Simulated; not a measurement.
# Relaxation around Be on the Si site in SiO₂

Be on the Si site in SiO₂, a crystal with space group P3₁21: neutral, in a supercell of 72 atoms. The atoms were relaxed with r²SCAN.

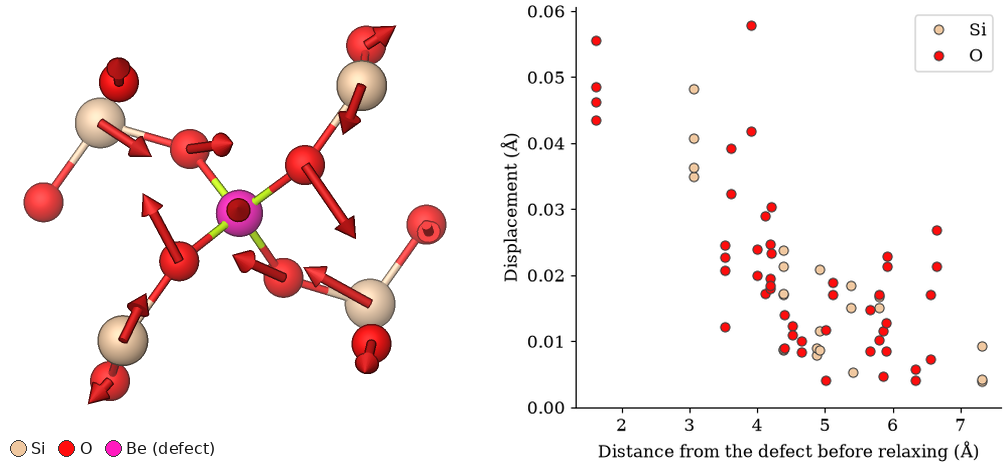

Left: the surroundings of the defect before relaxing, with arrows 27 times as long as the displacements. Right: how far each other atom moves.

The nearest neighbours of the Be atom are four O. Their distance from it shrinks from 1.61 to 1.60 Å on average. Most of their motion is sideways. The largest displacement of another atom is 0.06 Å; beyond 4.9 Å, half the shortest distance between a defect and its periodic image, no atom moves by more than 0.03 Å.

Cost of the run (relaxation of atoms, r2SCAN, BeSi23O48, 72 atoms, k-mesh 1×1×1, cutoff 500 eV): 5 min of wall time on 4 threads of Arm Neoverse V1, shared host.
